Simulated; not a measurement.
# KF: band edges and thermopower

Carobbiite (KF) in the cubic space group Fm3̄m, with a = 5.344 Å. The bands were computed in Quantum ESPRESSO with LDA on 18 × 18 × 18 k-points. The curves assume rigid bands and one relaxation time τ for all carriers.

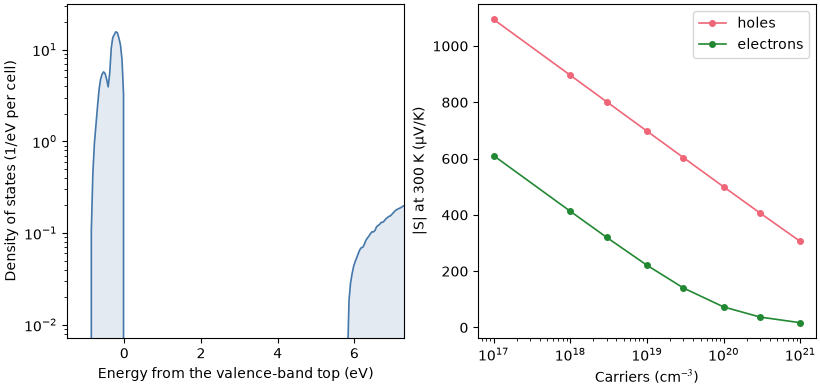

The computed gap is 5.82 eV; gaps from LDA are as a rule too small. Within 0.3 eV of the edges of the gap the cell has 3.5 states below and 0.012 above, both spins counted. Where an edge holds more states, the same number of carriers leaves the Fermi level further out of the band, so |S| is larger for holes: 500 against 73 µV/K for electrons at 10²⁰ cm⁻³. A crystal with so wide a gap can hardly be doped like this; the curves show what its bands alone would give.

Measured cost of this study's runs, whether or not they are used above (Quantum ESPRESSO's pw.x, LDA, KF, 2 atoms, cutoff 84 Ry), all on 8 MPI ranks of Intel Xeon Platinum 8259CL at 2.50GHz (Skylake/Cascade Lake), shared host:

| run | k-mesh | dense mesh | wall time |
| --- | --- | --- | --- |
| SCF | 8×8×8 | – | 4.7 s |
| states at fixed density | 18×18×18 | 18×18×18 | 19 s |
| bands at fixed density | – | – | 19 s |

Each time is that of one step. Some steps read the files of earlier runs, which need not all be listed here.

[This study's Quantum ESPRESSO runs used version 7.5.]
